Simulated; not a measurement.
**Geometry relaxation, with input and output: RuSi8 (part 1 of 3)**

RuSi8 (slab, 9 atoms in the cell), computed with DFT PBEsol, scalar-relativistic, plane waves, PAW, spin-polarised.

The structure derives from an entry of the Crystallography Open Database. The input holds or restrains some coordinates. Forces given for the steps count only the free coordinates. It belongs to a series of runs on one base structure; here: Ru put at a top Si site. Figures and captions count atoms from 1; the log counts them from 0 in places.

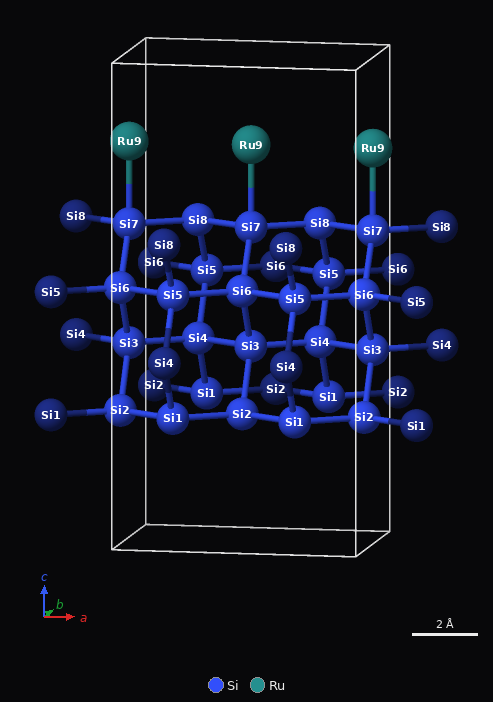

*The starting structure (ball-and-stick view of the 2 × 1 repeat of the cell, with the vacuum cut short, seen slightly off an axis; neighbours outside the cell are drawn fainter; atoms are numbered from 1 in the order of the input). An atom can appear more than once, as a periodic image.*

Results in brief:

```csv
quantity,value
outcome,converged under the restraints of the input
electrons treated,48
free energy,−10782.5839 eV
"work function, top face",4.24 eV
"work function, bottom face",4.92 eV
Fermi energy,−0.517 eV
gap on the k-point mesh,none (metallic)
net moment of the cell,0.00 μB
integrated absolute moment,0.00 μB
final volume,516.85 Å³
work function (upper face),4.24 eV
"largest force (length of the vector) at the end, held atoms and coordinates included",0.576 eV/Å
hardware,"2 threads of Arm Neoverse V1, 24 GiB of memory available, shared host"
wall time,20 min (CPU time 40 min)
peak memory,1.1 GiB
```

The electronic state found may not be the lowest one. Notes on the run: a screening estimate came out negative during mixing; some starting moments were not kept.

Input:
```yaml
crystal:
  lattice:
    - [3.8417168283, 0.0, 0.0]
    - [0.0, 5.4330080414, 0.0]
    - [0.0, 0.0, 24.7625752425]
  atoms:
    - { symbol: Si, position: [0.5, 0.0, 0.3432599363] }
    - { symbol: Si, position: [0.0, 0.25, 0.3432599363] }
    - { symbol: Si, position: [0.0, 0.5, 0.4208309642] }
    - { symbol: Si, position: [0.5, 0.75, 0.4208309642] }
    - { symbol: Si, position: [0.5, 0.0046465385, 0.4984924807] }
    - { symbol: Si, position: [0.0, 0.2453534615, 0.4984924807] }
    - { symbol: Si, position: [0.0, 0.5106580686, 0.5707853272] }
    - { symbol: Si, position: [0.5, 0.7393419314, 0.5707853272] }
    - { symbol: Ru, position: [0.0, 0.5106580686, 0.6749748137], spin: 4.0 }
basis:
  ecutwfc: 420
kpoints:
  mp_grid: { grid: [8, 6, 1] }
hamiltonian:
  xc: pbesol
scf:
  occupations: { method: gaussian, width: 0.05 }
output:
  forces: true
  eigenvalues: true
  populations: true
  write_density: true
  write_potential: true
  elf: true
  volumetric_format: npy
magnetization:
  spin_polarized: true
relax:
  adjacent_minimum: "off"
  f_tol: 0.03
  max_steps: 70
  constraints: [{ sites: [0, 1, 2, 3] }]
efield:
  axis: 3
  dipole_correction: true
  ramp_width: 0.04
```

Launched with:
```bash
dft run input.yaml --threads 2 --pin off --max-ram 5120MiB --backend cpu --events-out ev --progress --plain --runs-dir out
```

Output:
```
Engine: dft, aarch64-unknown-linux-gnu
Pseudopotentials: kind: paw
Pseudopotential: Si, paw, valence charge 4, recommended cutoff 420 eV (normal), Si.paw
Pseudopotential: Ru, paw, valence charge 16, recommended cutoff 420 eV (normal), Ru.paw
Functional definition: PBEsol
  exchange = pbesol_x
  correlation = pbesol_c
Crystal: 9 atoms, lattice volume = 516.846 Å³
Basis set: ecut = 420 eV, 10101 PW (Γ), exchange–correlation on 54×80×360 points (8 copies of the dense FFT grid, shifted against one another)
Bands: 35, of which v1, the nominal top of the filled ones, is band 24 counted from 1 (23 counted from 0)
Symmetry: 2 space group operations
k-points: 20 of 48 (time reversal used)
Non-local potential: Si, projectors of the file, l = 0: 2, l = 1: 2, l = 2: 2
Non-local potential: Ru, projectors of the file, l = 0: 3, l = 1: 2, l = 2: 2, l = 3: 1
PAW form: soft (Blöchl's): semilocal exchange-correlation on the pseudo side does not see the compensation charge
PAW frozen core: Si, regenerated for the run's functional, and the local potential with it (the file was generated under x = pbe(κ = 0.804, μ = 0.2195149727645171), c = pbe(β = 0.06672455060314922))
PAW frozen core: Ru, regenerated for the run's functional, and the local potential with it (the file was generated under x = pbe(κ = 0.804, μ = 0.2195149727645171), c = pbe(β = 0.06672455060314922))
PAW one-centre angular grid: Si, 110 points (default); XC on 64 Gauss nodes
PAW one-centre angular grid: Ru, 590 points (default); XC on 64 Gauss nodes
Initial density: superposition of atomic densities (neutral atoms: chi_scale 0, normalization atom)
Starting moments: Σ|m| = 4 μB on 1 of 9 sites
Initial wavefunctions: pseudopotential atomic-orbital guess
Functional: x = pbesol(κ = 0.804, μ = 0.12345679012345678), c = pbesol(β = 0.046)
SCF iter   1: F=—  HF=-10780.568846 eV  |F-HF|=—  |Δ(HF+E_count)|=         —  Δρ=1.81e-2 (↑1.57e-2 ↓1.81e-2)  dr2=2.90e1  dr2_m=1.18e-1  M=3.350 μB ∫|m|=3.595 μB  β_m=1.00  ethr=3.10e-3  p=0.000 e·Å  D=1.58e-7 V/Å  ΔV_dip=-0.00 eV  dr2_dipole=9.07e0  V_vac-E_F(+/−)=6.10/6.10 eV  ⟨swp⟩=11.0  Hψ=9010  notcnv=0  defer=5
Mixer restart at iter 1: flushing history
efield: sawtooth ramp at fractional position 0.9891 (placed from the atoms, in the widest stretch of the axis that holds none; the zero of the levels goes with the place), width 0.0400; the density the first Hamiltonian is built on has a dipole p = 0.000 e·Å; the dipole correction subtracts the counter field D = 1.58e-7 V/Å, which shifts the + side's vacuum level by -0.00 eV against the − side's; the planar-averaged density in the ramp window peaks in size at 2.4e-7 e/Å³
preconditioner: auto → LDOS  [metal: Δε(μ)=0.002 eV  Ē_g=6.726 eV  σ=0.050 eV  W_gap=0.03  n_scr=50 (ndim 8)  ℏωp=10.3 eV  f_vac=0.514  D(μ)=11.30/eV (n_scr^D=58)]
spin=Collinear: LDOS preconditioning applied to the charge; magnetization (m = ρ↑ − ρ↓) channel mixes plain (no charge-response kernel on spin).
SCF iter   2: F=—  HF=-10779.653747 eV  |F-HF|=—  |Δ(HF+E_count)|=   9.15e-1  Δρ=1.10e-2 (↑1.09e-2 ↓1.10e-2)  dr2=1.31e1  dr2_m=2.27e-2  M=3.093 μB ∫|m|=3.460 μB  β_m=0.54  ethr=3.10e-3  p=0.042 e·Å  D=1.46e-2 V/Å  ΔV_dip=-0.36 eV  dr2_dipole=3.71e0  V_vac-E_F(+/−)=5.50/5.86 eV  ⟨swp⟩=2.6  Hψ=2283  notcnv=0  defer=119
density mixer auto → msr1: a metal under ldos (density of states about μ 1.19 of a free-electron gas's, 50 screened modes)
SCF iter   3: F=—  HF=-10778.633660 eV  |F-HF|=—  |Δ(HF+E_count)|=    1.02e0  Δρ=5.71e-3 (↑5.05e-3 ↓5.71e-3)  dr2=3.91e-1  dr2_m=1.13e-1  M=2.587 μB ∫|m|=3.188 μB  β_m=0.70  ethr=3.10e-3  p=0.159 e·Å  D=5.56e-2 V/Å  ΔV_dip=-1.38 eV  dr2_dipole=6.29e-2  V_vac-E_F(+/−)=3.94/5.32 eV  ⟨swp⟩=4.2  Hψ=2892  notcnv=0  defer=141
SCF iter   4: F=—  HF=-10778.802468 eV  |F-HF|=—  |Δ(HF+E_count)|=   1.69e-1  Δρ=3.04e-3 (↑1.20e-3 ↓3.04e-3)  dr2=2.36e-1  dr2_m=1.41e-2  M=2.574 μB ∫|m|=3.101 μB  β_m=0.72  ethr=8.15e-4  p=0.144 e·Å  D=5.04e-2 V/Å  ΔV_dip=-1.25 eV  dr2_dipole=5.95e-2  V_vac-E_F(+/−)=3.93/5.18 eV  ⟨swp⟩=3.3  Hψ=2528  notcnv=0  defer=145
SCF iter   5: F=—  HF=-10778.823710 eV  |F-HF|=—  |Δ(HF+E_count)|=         —  Δρ=2.11e-3 (↑1.29e-3 ↓2.11e-3)  dr2=1.19e-1  dr2_m=1.07e-2  M=2.524 μB ∫|m|=3.016 μB  β_m=0.72  ethr=4.92e-4  p=0.143 e·Å  D=4.99e-2 V/Å  ΔV_dip=-1.24 eV  dr2_dipole=5.78e-2  V_vac-E_F(+/−)=3.83/5.07 eV  ⟨swp⟩=2.2  Hψ=1849  notcnv=0  defer=146
SCF iter   6: F=—  HF=-10778.827459 eV  |F-HF|=—  |Δ(HF+E_count)|=   3.75e-3  Δρ=8.71e-4 (↑5.67e-4 ↓8.71e-4)  dr2=1.73e-2  dr2_m=1.65e-3  M=2.587 μB ∫|m|=3.075 μB  β_m=0.86  ethr=2.47e-4  p=0.135 e·Å  D=4.73e-2 V/Å  ΔV_dip=-1.17 eV  dr2_dipole=1.63e-3  V_vac-E_F(+/−)=3.84/5.01 eV  ⟨swp⟩=1.9  Hψ=1547  notcnv=0  defer=147
SCF iter   7: F=—  HF=-10778.832071 eV  |F-HF|=—  |Δ(HF+E_count)|=         —  Δρ=7.18e-4 (↑4.52e-4 ↓7.18e-4)  dr2=4.38e-3  dr2_m=1.46e-3  M=2.680 μB ∫|m|=3.174 μB  β_m=0.86  ethr=3.60e-5  p=0.135 e·Å  D=4.72e-2 V/Å  ΔV_dip=-1.17 eV  dr2_dipole=1.99e-3  V_vac-E_F(+/−)=3.78/4.95 eV  ⟨swp⟩=2.2  Hψ=1833  notcnv=0  defer=146
SCF iter   8: F=—  HF=-10778.836090 eV  |F-HF|=—  |Δ(HF+E_count)|=   4.02e-3  Δρ=5.76e-4 (↑4.06e-4 ↓5.76e-4)  dr2=1.79e-3  dr2_m=1.07e-3  M=2.754 μB ∫|m|=3.263 μB  β_m=0.33  ethr=9.12e-6  p=0.132 e·Å  D=4.63e-2 V/Å  ΔV_dip=-1.15 eV  dr2_dipole=8.94e-4  V_vac-E_F(+/−)=3.78/4.93 eV  ⟨swp⟩=2.1  Hψ=2093  notcnv=0  defer=146
SCF iter   9: F=—  HF=-10778.839055 eV  |F-HF|=—  |Δ(HF+E_count)|=   2.97e-3  Δρ=4.03e-4 (↑2.88e-4 ↓4.03e-4)  dr2=7.72e-4  dr2_m=5.21e-4  M=2.795 μB ∫|m|=3.325 μB  β_m=0.30  ethr=3.73e-6  p=0.130 e·Å  D=4.54e-2 V/Å  ΔV_dip=-1.13 eV  dr2_dipole=3.00e-4  V_vac-E_F(+/−)=3.78/4.90 eV  ⟨swp⟩=2.3  Hψ=2182  notcnv=0  defer=146
SCF iter  10: F=—  HF=-10778.840930 eV  |F-HF|=—  |Δ(HF+E_count)|=   1.87e-3  Δρ=1.92e-4 (↑1.28e-4 ↓1.92e-4)  dr2=3.48e-4  dr2_m=9.71e-5  M=2.827 μB ∫|m|=3.385 μB  β_m=0.63  ethr=1.61e-6  p=0.127 e·Å  D=4.44e-2 V/Å  ΔV_dip=-1.10 eV  dr2_dipole=1.54e-4  V_vac-E_F(+/−)=3.78/4.88 eV  ⟨swp⟩=3.6  Hψ=2944  notcnv=0  defer=146
SCF iter  11: F=—  HF=-10778.841032 eV  |F-HF|=—  |Δ(HF+E_count)|=   1.02e-4  Δρ=1.32e-4 (↑9.96e-5 ↓1.32e-4)  dr2=4.62e-5  dr2_m=5.63e-5  M=2.820 μB ∫|m|=3.388 μB  β_m=0.66  ethr=7.25e-7  p=0.126 e·Å  D=4.40e-2 V/Å  ΔV_dip=-1.09 eV  dr2_dipole=1.43e-5  V_vac-E_F(+/−)=3.78/4.87 eV  ⟨swp⟩=2.2  Hψ=1810  notcnv=0  defer=146
SCF iter  12: F=—  HF=-10778.841217 eV  |F-HF|=—  |Δ(HF+E_count)|=   1.85e-4  Δρ=5.79e-5 (↑4.13e-5 ↓5.79e-5)  dr2=1.03e-5  dr2_m=9.40e-6  M=2.821 μB ∫|m|=3.405 μB  β_m=0.83  ethr=9.62e-8  p=0.125 e·Å  D=4.36e-2 V/Å  ΔV_dip=-1.08 eV  dr2_dipole=9.65e-7  V_vac-E_F(+/−)=3.79/4.87 eV  ⟨swp⟩=3.4  Hψ=3037  notcnv=0  defer=146
SCF iter  13: F=—  HF=-10778.841248 eV  |F-HF|=—  |Δ(HF+E_count)|=   3.12e-5  Δρ=3.65e-5 (↑2.33e-5 ↓3.65e-5)  dr2=3.47e-5  dr2_m=2.95e-6  M=2.819 μB ∫|m|=3.414 μB  β_m=0.91  ethr=2.14e-8  p=0.124 e·Å  D=4.35e-2 V/Å  ΔV_dip=-1.08 eV  dr2_dipole=1.26e-5  V_vac-E_F(+/−)=3.79/4.87 eV  ⟨swp⟩=3.1  Hψ=3003  notcnv=0  defer=146
SCF iter  14: F=-10778.841254 eV  HF=-10778.841259 eV  |F-HF|=4.89e-6  |Δ(HF+E_count)|=   1.10e-5  Δρ=1.43e-5 (↑8.95e-6 ↓1.43e-5)  dr2=4.52e-6  dr2_m=4.56e-7  M=2.815 μB ∫|m|=3.414 μB  ethr=2.14e-8  p=0.125 e·Å  D=4.36e-2 V/Å  ΔV_dip=-1.08 eV  dr2_dipole=1.75e-6  V_vac-E_F(+/−)=3.79/4.87 eV  ⟨swp⟩=25.2  Hψ=15838  notcnv=0
SCF 1 converged in 14 iterations: F = -10778.841254 eV  dr2 = 4.52e-6
  greatest PAW one-centre occupation: 1.002 electrons in one spin orbital (limit 2), on the Ru atom at site 8 (counted from 0), in its partial waves of l = 0
relax step   1: F+E_penalty+E_count = -10778.84125401 eV  Δ(F+E_penalty+E_count) = +0.000e0 eV  max|allowed force component| = 2.329e0 eV/Å  Δτ_max = 0.0000 Å  (14 SCF iters, dr2 threshold 2.25e-5 eV, accepted)
Initial density: handed on by an earlier stage of this run
Starting moments: Σ|m| = 4 μB on 1 of 9 sites; this step starts from the density that it was given
Initial wavefunctions: those handed on with the density
iter 1 solved again at ethr=5.33e-4 eV; its pass at ethr=3.10e-3 eV (dr2=2.56e-1 eV) is discarded
SCF iter   1: F=—  HF=-10779.193718 eV  |F-HF|=—  |Δ(HF+E_count)|=         —  Δρ=1.12e-2 (↑9.85e-3 ↓1.12e-2)  dr2=2.47e-1  dr2_m=4.07e-1  M=2.673 μB ∫|m|=3.164 μB  β_m=1.00  ethr=5.33e-4  p=0.125 e·Å  D=4.36e-2 V/Å  ΔV_dip=-1.08 eV  dr2_dipole=1.14e-2  V_vac-E_F(+/−)=3.78/4.86 eV  ⟨swp⟩=1.2  Hψ=5569  notcnv=0  defer=151
efield: sawtooth ramp at fractional position 0.9891 (handed on by an earlier solve), width 0.0400; the density the first Hamiltonian is built on has a dipole p = 0.125 e·Å; the dipole correction subtracts the counter field D = 4.36e-2 V/Å, which shifts the + side's vacuum level by -1.08 eV against the − side's; the planar-averaged density in the ramp window peaks in size at 2.8e-7 e/Å³
preconditioner: auto → LDOS  [metal: Δε(μ)=0.043 eV  Ē_g=6.437 eV  σ=0.050 eV  W_gap=0.42  n_scr=50 (ndim 8)  ℏωp=10.3 eV  f_vac=0.532  D(μ)=6.46/eV (n_scr^D=24)]
spin=Collinear: LDOS preconditioning applied to the charge; magnetization (m = ρ↑ − ρ↓) channel mixes plain (no charge-response kernel on spin).
SCF iter   2: F=—  HF=-10779.380330 eV  |F-HF|=—  |Δ(HF+E_count)|=   1.87e-1  Δρ=3.84e-3 (↑3.31e-3 ↓3.84e-3)  dr2=8.74e-2  dr2_m=5.42e-3  M=2.626 μB ∫|m|=3.126 μB  β_m=0.33  ethr=5.15e-4  p=0.128 e·Å  D=4.47e-2 V/Å  ΔV_dip=-1.11 eV  dr2_dipole=4.53e-3  V_vac-E_F(+/−)=3.76/4.86 eV  ⟨swp⟩=2.1  Hψ=2615  notcnv=0  defer=154
density mixer auto → msr1: a metal under ldos (density of states about μ 1.25 of a free-electron gas's, 50 screened modes)
SCF iter   3: F=—  HF=-10779.369235 eV  |F-HF|=—  |Δ(HF+E_count)|=   1.11e-2  Δρ=2.24e-3 (↑2.19e-3 ↓2.24e-3)  dr2=2.81e-2  dr2_m=4.10e-3  M=2.615 μB ∫|m|=3.119 μB  β_m=0.61  ethr=1.82e-4  p=0.128 e·Å  D=4.49e-2 V/Å  ΔV_dip=-1.11 eV  dr2_dipole=2.19e-3  V_vac-E_F(+/−)=3.75/4.87 eV  ⟨swp⟩=1.8  Hψ=1525  notcnv=0  defer=157
SCF iter   4: F=—  HF=-10779.371943 eV  |F-HF|=—  |Δ(HF+E_count)|=   2.71e-3  Δρ=7.51e-4 (↑3.22e-4 ↓7.51e-4)  dr2=9.89e-4  dr2_m=9.76e-4  M=2.602 μB ∫|m|=3.110 μB  β_m=0.80  ethr=5.85e-5  p=0.126 e·Å  D=4.40e-2 V/Å  ΔV_dip=-1.09 eV  dr2_dipole=1.54e-5  V_vac-E_F(+/−)=3.79/4.88 eV  ⟨swp⟩=2.0  Hψ=2482  notcnv=0  defer=157
SCF iter   5: F=—  HF=-10779.373660 eV  |F-HF|=—  |Δ(HF+E_count)|=   1.72e-3  Δρ=5.64e-4 (↑1.18e-4 ↓5.64e-4)  dr2=7.19e-4  dr2_m=4.74e-4  M=2.589 μB ∫|m|=3.100 μB  β_m=0.90  ethr=2.06e-6  p=0.124 e·Å  D=4.33e-2 V/Å  ΔV_dip=-1.07 eV  dr2_dipole=1.34e-4  V_vac-E_F(+/−)=3.81/4.88 eV  ⟨swp⟩=2.0  Hψ=2405  notcnv=0  defer=157
SCF iter   6: F=—  HF=-10779.374460 eV  |F-HF|=—  |Δ(HF+E_count)|=   8.01e-4  Δρ=3.68e-4 (↑1.36e-4 ↓3.68e-4)  dr2=5.05e-4  dr2_m=1.97e-4  M=2.587 μB ∫|m|=3.098 μB  β_m=0.95  ethr=1.50e-6  p=0.123 e·Å  D=4.29e-2 V/Å  ΔV_dip=-1.06 eV  dr2_dipole=5.73e-5  V_vac-E_F(+/−)=3.82/4.88 eV  ⟨swp⟩=2.0  Hψ=2422  notcnv=0  defer=157
SCF iter   7: F=—  HF=-10779.374900 eV  |F-HF|=—  |Δ(HF+E_count)|=   4.40e-4  Δρ=1.70e-4 (↑8.43e-5 ↓1.70e-4)  dr2=1.33e-4  dr2_m=4.60e-5  M=2.593 μB ∫|m|=3.101 μB  β_m=0.93  ethr=1.05e-6  p=0.122 e·Å  D=4.26e-2 V/Å  ΔV_dip=-1.05 eV  dr2_dipole=1.25e-5  V_vac-E_F(+/−)=3.83/4.88 eV  ⟨swp⟩=2.1  Hψ=2394  notcnv=0  defer=158
iter 8 did not close the SCF: its close was put off for a magnetic moment that had not settled (scf_convergence_deferred on its scf_iter line)
SCF iter   8: F=-10779.374856 eV  HF=-10779.374934 eV  |F-HF|=7.82e-5  |Δ(HF+E_count)|=   3.44e-5  Δρ=8.99e-5 (↑4.18e-5 ↓8.99e-5)  dr2=8.37e-5  dr2_m=1.44e-5  M=2.597 μB ∫|m|=3.102 μB  β_m=0.96  ethr=2.08e-7  p=0.122 e·Å  D=4.27e-2 V/Å  ΔV_dip=-1.06 eV  dr2_dipole=2.29e-5  V_vac-E_F(+/−)=3.82/4.88 eV  ⟨swp⟩=21.2  Hψ=15056  notcnv=0
SCF iter   9: F=—  HF=-10779.374972 eV  |F-HF|=—  |Δ(HF+E_count)|=   3.72e-5  Δρ=8.11e-5 (↑3.82e-5 ↓8.11e-5)  dr2=2.33e-4  dr2_m=1.11e-5  M=2.605 μB ∫|m|=3.105 μB  β_m=0.98  ethr=1.74e-7  p=0.122 e·Å  D=4.27e-2 V/Å  ΔV_dip=-1.06 eV  dr2_dipole=1.11e-4  V_vac-E_F(+/−)=3.82/4.88 eV  ⟨swp⟩=2.2  Hψ=2343  notcnv=0
SCF iter  10: F=-10779.374984 eV  HF=-10779.374986 eV  |F-HF|=2.43e-6  |Δ(HF+E_count)|=   1.49e-5  Δρ=2.76e-5 (↑2.76e-5 ↓2.35e-5)  dr2=8.36e-6  dr2_m=2.24e-6  M=2.608 μB ∫|m|=3.102 μB  ethr=1.74e-7  p=0.122 e·Å  D=4.28e-2 V/Å  ΔV_dip=-1.06 eV  dr2_dipole=7.26e-7  V_vac-E_F(+/−)=3.82/4.88 eV  ⟨swp⟩=14.5  Hψ=12592  notcnv=0
SCF 2 converged in 10 iterations: F = -10779.374984 eV  dr2 = 8.36e-6
```
